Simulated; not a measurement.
# Run report: Al12N, geometry relaxation (part 1 of 2)

System: Al12N (slab, 13 atoms in the cell).
Method: DFT PBE, scalar-relativistic, plane waves, PAW, no spin polarisation.

The structure derives from an entry of the Crystallography Open Database. The input holds or restrains some coordinates. Forces given for the steps count only the free coordinates. Figures and captions count atoms from 1; the log counts them from 0 in places.

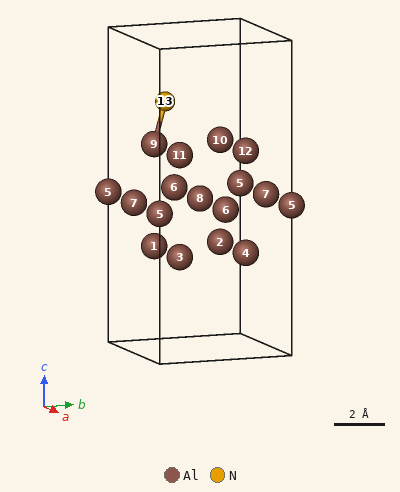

Fig. 1: The structure as given in the input (ball-and-stick view of the cell of the calculation, with the vacuum cut short, seen slightly off an axis; atoms are numbered from 1 in the order of the input). An atom can appear more than once, as a periodic image.

### Input
```yaml
crystal:
  lattice:
    - [5.7143028096, 0.0, 0.0]
    - [0.0, 5.7143028096, 0.0]
    - [0.0, 0.0, 19.6750228481]
  atoms:
    - { symbol: Al, position: [0.25, 0.25, 0.2033034488] }
    - { symbol: Al, position: [0.25, 0.75, 0.2033034488] }
    - { symbol: Al, position: [0.75, 0.25, 0.2033034488] }
    - { symbol: Al, position: [0.75, 0.75, 0.2033034488] }
    - { symbol: Al, position: [0.0, 0.0, 0.3092772432] }
    - { symbol: Al, position: [0.0, 0.5, 0.3092772432] }
    - { symbol: Al, position: [0.5, 0.0, 0.3092772432] }
    - { symbol: Al, position: [0.5, 0.5, 0.3092772432] }
    - { symbol: Al, position: [0.25, 0.25, 0.4155025847] }
    - { symbol: Al, position: [0.25, 0.75, 0.4155025847] }
    - { symbol: Al, position: [0.75, 0.25, 0.4155025847] }
    - { symbol: Al, position: [0.75, 0.75, 0.4155025847] }
    - { symbol: "N", position: [0.25, 0.3333333333, 0.5026547923] }
basis:
  ecutwfc: 420
kpoints:
  mp_grid: { grid: [5, 5, 1] }
hamiltonian:
  xc: pbe
scf:
  occupations: { method: gaussian, width: 0.1 }
output:
  forces: true
  eigenvalues: true
relax:
  adjacent_minimum: "off"
  f_tol: 0.025
  max_steps: 16
  constraints:
    - { sites: [0, 1, 2, 3, 4, 5, 6, 7, 8, 9, 10, 11] }
    - { sites: [12], fix: xy }
efield:
  axis: 3
  dipole_correction: true
  ramp_width: 0.04
```

Command:
```bash
dft run input.yaml --threads 4 --pin off --max-ram 12288MiB --backend cpu --events-out ev --progress --plain --runs-dir out
```

### Output
```
Engine: dft, aarch64-unknown-linux-gnu
Pseudopotentials: kind: paw
Pseudopotential: Al, paw, valence charge 3, recommended cutoff 420 eV (normal), Al.paw
Pseudopotential: N, paw, valence charge 5, recommended cutoff 420 eV (normal), N.paw
Functional definition: PBE
  parameter kappa = 0.804
  parameter beta = 0.06672455060314922
  exchange = pbe_x(kappa = kappa, mu = beta*pi^2/3)
  correlation = pbe_c(beta = beta)
Crystal: 13 atoms, lattice volume = 642.454 Å³
Basis set: ecut = 420 eV, 12653 PW (Γ), exchange–correlation on 80×80×270 points (8 copies of the dense FFT grid, shifted against one another)
Bands: 34, of which v1, the nominal top of the filled ones, is band 21 counted from 1 (20 counted from 0)
Symmetry: 2 space group operations
Space group: Pm (ITA 6), of the structure as read, at distance tolerance 8.6e-5 Å
k-points: 9 of 25 (time reversal used)
Non-local potential: Al, projectors of the file, l = 0: 2, l = 1: 2, l = 2: 1
Non-local potential: N, projectors of the file, l = 0: 2, l = 1: 2, l = 2: 1
PAW form: soft (Blöchl's): semilocal exchange-correlation on the pseudo side does not see the compensation charge
PAW one-centre angular grid: Al, 110 points (default); XC on 64 Gauss nodes
PAW one-centre angular grid: N, 110 points (default); XC on 64 Gauss nodes
Initial density: superposition of atomic densities (neutral atoms: chi_scale 0, normalization atom), corrected by the library's trained network
Initial wavefunctions: pseudopotential atomic-orbital guess
Functional: x = pbe(κ = 0.804, μ = 0.2195149727645171), c = pbe(β = 0.06672455060314922)
SCF iter   1: F=—  HF=-6827.525595 eV  |F-HF|=—  |Δ(HF+E_count)|=         —  Δρ=8.62e-3  dr2=2.29e0  ethr=1.77e-3  p=-0.390 e·Å  D=-1.10e-1 V/Å  ΔV_dip=2.16 eV  dr2_dipole=7.27e-1  V_vac-E_F(+/−)=6.18/4.02 eV  ⟨swp⟩=9.9  Hψ=1900  notcnv=0
efield: sawtooth ramp at fractional position 0.8330 (placed from the atoms, in the widest stretch of the axis that holds none; the zero of the levels goes with the place), width 0.0400; the density the first Hamiltonian is built on has a dipole p = -0.390 e·Å; the dipole correction subtracts the counter field D = -1.10e-1 V/Å, which shifts the + side's vacuum level by +2.16 eV against the − side's; the planar-averaged density in the ramp window peaks in size at 1.0e-4 e/Å³
preconditioner: auto → LDOS  [metal: Δε(μ)=0.066 eV  Ē_g=6.122 eV  σ=0.100 eV  W_gap=0.36  n_scr=66 (ndim 8)  ℏωp=9.4 eV  f_vac=0.520  D(μ)=6.30/eV (n_scr^D=28)  β→1.0]
SCF iter   2: F=—  HF=-6827.420571 eV  |F-HF|=—  |Δ(HF+E_count)|=   1.05e-1  Δρ=1.90e-3  dr2=3.38e-2  ethr=1.77e-3  p=-0.346 e·Å  D=-9.75e-2 V/Å  ΔV_dip=1.92 eV  dr2_dipole=1.36e-3  V_vac-E_F(+/−)=6.26/4.34 eV  ⟨swp⟩=1.1  Hψ=379  notcnv=0  defer=13
SCF iter   3: F=—  HF=-6827.433231 eV  |F-HF|=—  |Δ(HF+E_count)|=   1.27e-2  Δρ=4.98e-4  dr2=4.19e-3  ethr=8.25e-5  p=-0.355 e·Å  D=-9.99e-2 V/Å  ΔV_dip=1.97 eV  dr2_dipole=9.02e-4  V_vac-E_F(+/−)=6.28/4.31 eV  ⟨swp⟩=2.8  Hψ=426  notcnv=0  defer=33
SCF iter   4: F=—  HF=-6827.434067 eV  |F-HF|=—  |Δ(HF+E_count)|=   8.36e-4  Δρ=9.91e-5  dr2=1.30e-4  ethr=1.02e-5  p=-0.353 e·Å  D=-9.94e-2 V/Å  ΔV_dip=1.96 eV  dr2_dipole=1.05e-5  V_vac-E_F(+/−)=6.28/4.32 eV  ⟨swp⟩=2.1  Hψ=403  notcnv=0  defer=33
iter 5 did not close the SCF: its close was put off for the readings that it lacked (scf_convergence_deferred on its scf_iter line)
SCF iter   5: F=-6827.434083 eV  HF=-6827.434087 eV  |F-HF|=4.07e-6  |Δ(HF+E_count)|=   2.00e-5  Δρ=2.56e-5  dr2=1.01e-5  ethr=3.17e-7  p=-0.354 e·Å  D=-9.97e-2 V/Å  ΔV_dip=1.96 eV  dr2_dipole=4.36e-7  V_vac-E_F(+/−)=6.28/4.32 eV  ⟨swp⟩=2.3  Hψ=454  notcnv=0  defer=33
SCF iter   6: F=-6827.434089 eV  HF=-6827.434089 eV  |F-HF|=1.38e-7  |Δ(HF+E_count)|=   1.51e-6  Δρ=7.01e-6  dr2=6.29e-7  ethr=2.46e-8  p=-0.354 e·Å  D=-9.97e-2 V/Å  ΔV_dip=1.96 eV  dr2_dipole=4.04e-8  V_vac-E_F(+/−)=6.28/4.32 eV  ⟨swp⟩=14.4  Hψ=1991  notcnv=0
SCF 1 converged in 6 iterations: F = -6827.434089 eV  dr2 = 6.29e-7
  greatest PAW one-centre occupation: 0.838 electrons in one spin orbital (limit 2), on the N atom at site 12 (counted from 0), in its partial waves of l = 0
relax step   1: F+E_penalty+E_count = -6827.43408900 eV  Δ(F+E_penalty+E_count) = +0.000e0 eV  max|allowed force component| = 7.187e-1 eV/Å  Δτ_max = 0.0000 Å  (6 SCF iters, dr2 threshold 1.56e-5 eV, accepted)
Initial density: handed on by an earlier stage of this run
Initial wavefunctions: those handed on with the density
iter 1 solved again at ethr=1.04e-4 eV; its pass at ethr=3.10e-3 eV (dr2=4.28e-2 eV) is discarded
SCF iter   1: F=—  HF=-6827.444891 eV  |F-HF|=—  |Δ(HF+E_count)|=         —  Δρ=1.58e-3  dr2=4.23e-2  ethr=1.04e-4  p=-0.354 e·Å  D=-9.97e-2 V/Å  ΔV_dip=1.96 eV  dr2_dipole=8.20e-3  V_vac-E_F(+/−)=6.29/4.33 eV  ⟨swp⟩=1.0  Hψ=828  notcnv=0  defer=1
efield: sawtooth ramp at fractional position 0.8330 (handed on by an earlier solve), width 0.0400; the density the first Hamiltonian is built on has a dipole p = -0.354 e·Å; the dipole correction subtracts the counter field D = -9.97e-2 V/Å, which shifts the + side's vacuum level by +1.96 eV against the − side's; the planar-averaged density in the ramp window peaks in size at 1.2e-6 e/Å³
preconditioner: auto → LDOS  [metal: Δε(μ)=0.062 eV  Ē_g=6.141 eV  σ=0.100 eV  W_gap=0.31  n_scr=66 (ndim 8)  ℏωp=9.4 eV  f_vac=0.519  D(μ)=7.14/eV (n_scr^D=28)  β→1.0]
SCF iter   2: F=—  HF=-6827.441822 eV  |F-HF|=—  |Δ(HF+E_count)|=   3.07e-3  Δρ=2.58e-4  dr2=5.00e-4  ethr=1.03e-4  p=-0.355 e·Å  D=-9.99e-2 V/Å  ΔV_dip=1.96 eV  dr2_dipole=9.36e-6  V_vac-E_F(+/−)=6.28/4.32 eV  ⟨swp⟩=1.0  Hψ=252  notcnv=0  defer=1
SCF iter   3: F=—  HF=-6827.443127 eV  |F-HF|=—  |Δ(HF+E_count)|=   1.30e-3  Δρ=1.32e-4  dr2=2.38e-4  ethr=1.22e-6  p=-0.353 e·Å  D=-9.95e-2 V/Å  ΔV_dip=1.96 eV  dr2_dipole=2.49e-5  V_vac-E_F(+/−)=6.28/4.32 eV  ⟨swp⟩=2.6  Hψ=505  notcnv=0  defer=1
SCF iter   4: F=-6827.443123 eV  HF=-6827.443119 eV  |F-HF|=3.86e-6  |Δ(HF+E_count)|=   7.41e-6  Δρ=1.90e-5  dr2=4.00e-6  ethr=7.87e-8  p=-0.353 e·Å  D=-9.95e-2 V/Å  ΔV_dip=1.96 eV  dr2_dipole=6.21e-8  V_vac-E_F(+/−)=6.28/4.32 eV  ⟨swp⟩=10.8  Hψ=1827  notcnv=0
SCF 2 converged in 4 iterations: F = -6827.443123 eV  dr2 = 4.00e-6
relax step   2: F+E_penalty+E_count = -6827.44312306 eV  Δ(F+E_penalty+E_count) = -9.034e-3 eV  max|allowed force component| = 3.780e-1 eV/Å  Δτ_max = 0.0164 Å  (4 SCF iters, dr2 threshold 3.23e-5 eV, accepted)
SCF iter   1: F=—  HF=-6827.448483 eV  |F-HF|=—  |Δ(HF+E_count)|=         —  Δρ=1.74e-3  dr2=5.06e-2  ethr=1.20e-3  p=-0.353 e·Å  D=-9.95e-2 V/Å  ΔV_dip=1.96 eV  dr2_dipole=9.29e-3  V_vac-E_F(+/−)=6.29/4.34 eV  ⟨swp⟩=1.2  Hψ=453  notcnv=0  defer=1
efield: sawtooth ramp at fractional position 0.8330 (handed on by an earlier solve), width 0.0400; the density the first Hamiltonian is built on has a dipole p = -0.353 e·Å; the dipole correction subtracts the counter field D = -9.95e-2 V/Å, which shifts the + side's vacuum level by +1.96 eV against the − side's; the planar-averaged density in the ramp window peaks in size at 1.3e-6 e/Å³
preconditioner: auto → LDOS  [metal: Δε(μ)=0.064 eV  Ē_g=6.146 eV  σ=0.100 eV  W_gap=0.32  n_scr=66 (ndim 8)  ℏωp=9.4 eV  f_vac=0.520  D(μ)=7.18/eV (n_scr^D=28)  β→1.0]
SCF iter   2: F=—  HF=-6827.444885 eV  |F-HF|=—  |Δ(HF+E_count)|=   3.60e-3  Δρ=2.78e-4  dr2=5.67e-4  ethr=1.23e-4  p=-0.353 e·Å  D=-9.93e-2 V/Å  ΔV_dip=1.95 eV  dr2_dipole=2.28e-5  V_vac-E_F(+/−)=6.27/4.32 eV  ⟨swp⟩=1.0  Hψ=378  notcnv=0  defer=5
SCF iter   3: F=—  HF=-6827.446306 eV  |F-HF|=—  |Δ(HF+E_count)|=   1.42e-3  Δρ=1.51e-4  dr2=2.89e-4  ethr=1.38e-6  p=-0.352 e·Å  D=-9.92e-2 V/Å  ΔV_dip=1.95 eV  dr2_dipole=2.58e-5  V_vac-E_F(+/−)=6.28/4.32 eV  ⟨swp⟩=2.8  Hψ=537  notcnv=0  defer=5
SCF iter   4: F=-6827.446296 eV  HF=-6827.446292 eV  |F-HF|=3.54e-6  |Δ(HF+E_count)|=   1.39e-5  Δρ=2.16e-5  dr2=5.41e-6  ethr=2.18e-8  p=-0.352 e·Å  D=-9.91e-2 V/Å  ΔV_dip=1.95 eV  dr2_dipole=2.22e-7  V_vac-E_F(+/−)=6.27/4.32 eV  ⟨swp⟩=11.7  Hψ=1978  notcnv=0
SCF 3 converged in 4 iterations: F = -6827.446296 eV  dr2 = 5.41e-6
relax step   3: F+E_penalty+E_count = -6827.44629593 eV  Δ(F+E_penalty+E_count) = -3.173e-3 eV  max|allowed force component| = 2.165e-2 eV/Å  Δτ_max = 0.0177 Å  (4 SCF iters, dr2 threshold 8.93e-6 eV, accepted)
iter 1 solved again at ethr=1.32e-8 eV; its pass at ethr=3.10e-3 eV (dr2=5.39e-6 eV) is discarded
SCF iter   1: F=—  HF=-6827.445673 eV  |F-HF|=—  |Δ(HF+E_count)|=         —  Δρ=2.17e-5  dr2=5.41e-6  ethr=1.32e-8  p=-0.352 e·Å  D=-9.91e-2 V/Å  ΔV_dip=1.95 eV  dr2_dipole=2.83e-7  V_vac-E_F(+/−)=6.27/4.32 eV  ⟨swp⟩=1.0  Hψ=828  notcnv=0
efield: sawtooth ramp at fractional position 0.8330 (handed on by an earlier solve), width 0.0400; the density the first Hamiltonian is built on has a dipole p = -0.352 e·Å; the dipole correction subtracts the counter field D = -9.91e-2 V/Å, which shifts the + side's vacuum level by +1.95 eV against the − side's; the planar-averaged density in the ramp window peaks in size at 1.3e-6 e/Å³
preconditioner: auto → LDOS  [metal: Δε(μ)=0.031 eV  Ē_g=6.147 eV  σ=0.100 eV  W_gap=0.17  n_scr=66 (ndim 8)  ℏωp=9.4 eV  f_vac=0.520  D(μ)=7.18/eV (n_scr^D=28)  β→1.0]
SCF iter   2: F=—  HF=-6827.446298 eV  |F-HF|=—  |Δ(HF+E_count)|=   6.25e-4  Δρ=1.21e-5  dr2=2.12e-6  ethr=1.32e-8  p=-0.351 e·Å  D=-9.90e-2 V/Å  ΔV_dip=1.95 eV  dr2_dipole=6.49e-8  V_vac-E_F(+/−)=6.27/4.32 eV  ⟨swp⟩=2.0  Hψ=440  notcnv=0
SCF iter   3: F=—  HF=-6827.446298 eV  |F-HF|=—  |Δ(HF+E_count)|=   3.29e-8  Δρ=4.08e-6  dr2=2.17e-7  ethr=5.18e-9  p=-0.351 e·Å  D=-9.90e-2 V/Å  ΔV_dip=1.95 eV  dr2_dipole=1.31e-11  V_vac-E_F(+/−)=6.27/4.32 eV  ⟨swp⟩=2.1  Hψ=383  notcnv=0
SCF iter   4: F=-6827.446299 eV  HF=-6827.446298 eV  |F-HF|=7.00e-8  |Δ(HF+E_count)|=   3.33e-7  Δρ=1.01e-6  dr2=1.01e-8  ethr=2.44e-10  p=-0.351 e·Å  D=-9.89e-2 V/Å  ΔV_dip=1.95 eV  dr2_dipole=1.13e-9  V_vac-E_F(+/−)=6.27/4.32 eV  ⟨swp⟩=7.9  Hψ=1337  notcnv=0
SCF 4 converged in 4 iterations: F = -6827.446299 eV  dr2 = 1.01e-8
relax step   4: F+E_penalty+E_count = -6827.44629856 eV  Δ(F+E_penalty+E_count) = -2.623e-6 eV  max|allowed force component| = 2.376e-2 eV/Å  Δτ_max = 0.0000 Å  (4 SCF iters, accepted)
```

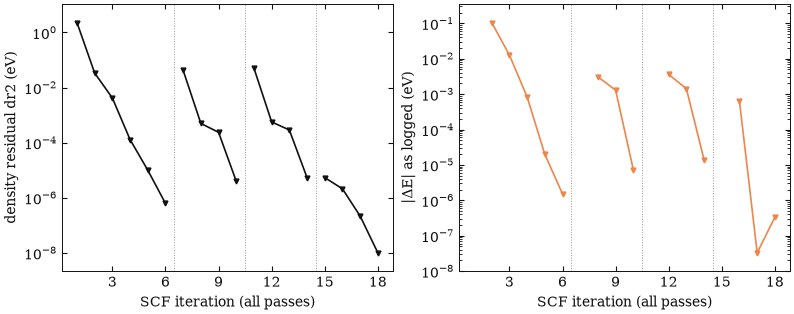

Fig. 2: Convergence of the self-consistent field: density residual dr2 and size of the energy change against the SCF iteration. The dotted lines part the SCF passes of the relaxation: geometry steps, rejected trials and re-solves on a re-selected basis. The passes take 6, 4, 4 and 4 iterations.

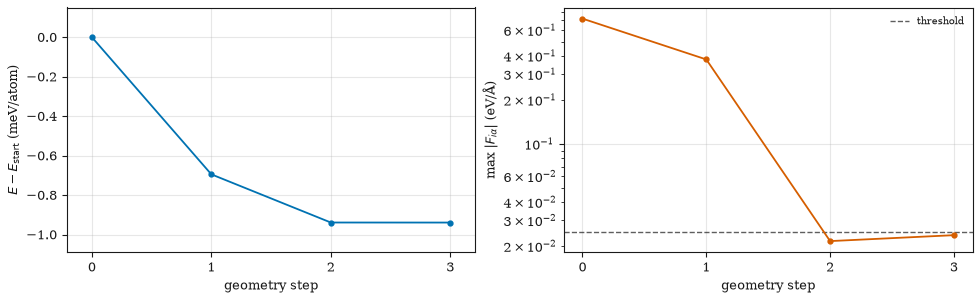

Fig. 3: Progress of the restrained relaxation, step by step (the first geometry is step 0 here and step 1 in the log).

Time and hardware: a run of the PBE relaxation behind this (13 atoms in its input) took 19 s of wall time on 4 threads of Arm Neoverse V1, with a peak memory of 0.92 GiB. The host was shared, and the program was a development build.
